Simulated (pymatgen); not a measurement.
# What a change of the lattice constants does to the lines of C₃H₆O

C₃H₆O, monoclinic, space group P2₁/c (No. 14), a = 9.473 Å, b = 4.224 Å, c = 8.983 Å and β = 97.5°. Kinematic patterns for Cu Kα₁ radiation (1.5406 Å), computed for this cell and for copies with all axes scaled by +0.5 % and +2.0 %.

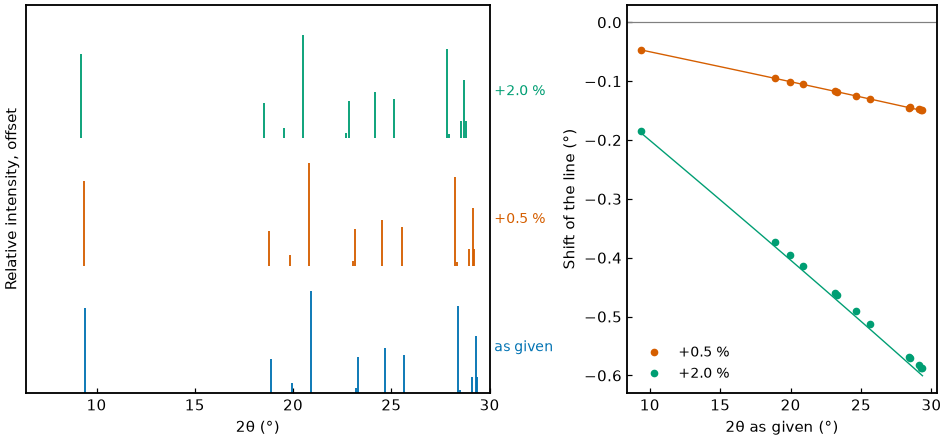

When every axis grows by 2.0 %, (100) at 9.41° moves by −0.19° and (202) at 29.36° by −0.59°. Differentiating Bragg's law gives Δ(2θ) = −2 tan θ · Δd/d (the curves on the right), so the same strain shifts lines at high angles most. That's why lattice constants are best taken from them.

Wall times of the underlying runs (pymatgen, X-ray powder pattern, H6C3O): 3 runs, 1.2 s each, on 1 thread of Arm Neoverse V2, shared host.
